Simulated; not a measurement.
CaNi5H, space group Cm: site moment.

Computed with an electronic-structure code: PBEsol; plane-wave spin-polarised DFT, collinear, default PAW files, self-consistent single point. Run with cutoff 420 eV, 10×10×10 k-mesh, Fermi-Dirac occupations, smearing width 0.1 eV, search for lower states off, initial order ferro +++++, supercell matrix ([1, 0, 0], [0, 1, 0], [0, 0, 1]), start orbitals atoms, PAW set soft 2, starting moments 0 1 1 1 1 1 0 μB. The run is spin-polarised, with a total moment of 1.29 μB a cell. Functional: PBEsol. The state is ferromagnetic and need not be the lowest. Moments collapse or turn in other orders of this system. The cell is a computed entry of a database, at its computed volume; whether it is the phase that this substance takes at low temperature was not checked, so the results belong to this structure alone. The program's own search for lower states was off in the run that this rests on.

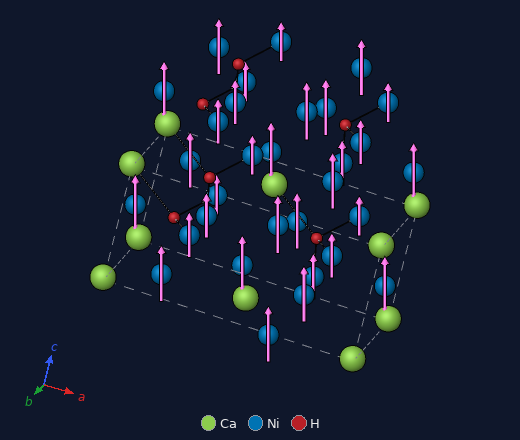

Site moment as arrows, the longest 0.352 μB. Up and down stand for the sign. Arrows give size and sign along the axis of quantisation, drawn up and down the page. Bonds to atoms that aren't drawn are left out. 1×1×2 conventional cells are drawn. Some periodic images of atoms are drawn too.

Question: Describe the result.

Of the site moment by atom, the largest in size is 0.352 μB, on Ni4. The site moments add up to 1.35 μB, near the cell's 1.29 μB; the space between the atoms is polarised against them. Symmetry leaves 6 kinds of site among the 7 atoms, and equivalent atoms carry values of equal size.

Run time: 4.7 min on 4 threads of Arm Neoverse V1, shared host (SCF, PBEsol, spin-polarised, CaNi5H, 7 atoms, k-mesh 10×10×10, cutoff 420 eV).

[Hosts, paths, dates, database ids (printed as entryN), source tags and the programs' standing remarks are cut or masked in the printed files.]

[Where a cell is said to come from a database of computed structures, the database is the Materials Project.]
